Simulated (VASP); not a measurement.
# Electronic density of states of AlFe₃ by spin

AlFe₃, cubic, space group Fm3̄m (No. 225), with a = 5.657 Å. Calculated in VASP with the PBEsol functional (10 × 10 × 10 k-points). The cell was relaxed with PBEsol. Zero is the Fermi level. The minority spin is drawn downwards.

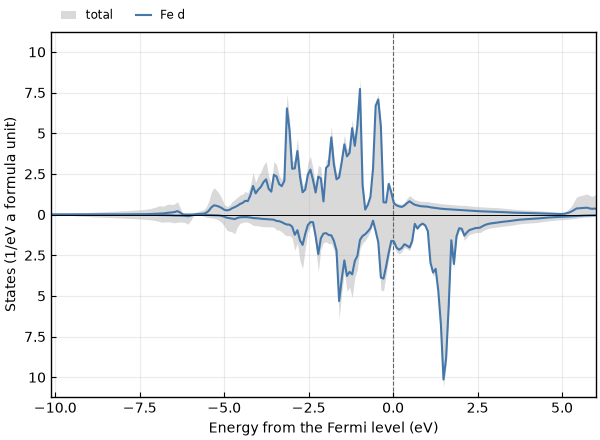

The two spins differ by 5.73 electrons a formula unit: a spin moment of 5.73 μB. Centres of the Fe d states: −1.6 eV for the majority spin and 0.1 eV for the minority spin, so exchange splits them by 1.7 eV. Of the few simple magnetic orders tried, parallel moments have the lowest energy. That alone doesn't make AlFe₃ a ferromagnet, since spirals and orders with longer periods weren't among them. The curves by orbital count only what lies inside spheres round the atoms. Whether AlFe₃ takes this structure at room conditions isn't tested here.

Measured cost: 27 s on 8 MPI ranks of AMD EPYC 7R43 (Zen 3), shared host (VASP, SCF and DOS, PBEsol, spin-polarised, AlFe3, 4 atoms, k-mesh 10×10×10, cutoff 400 eV).
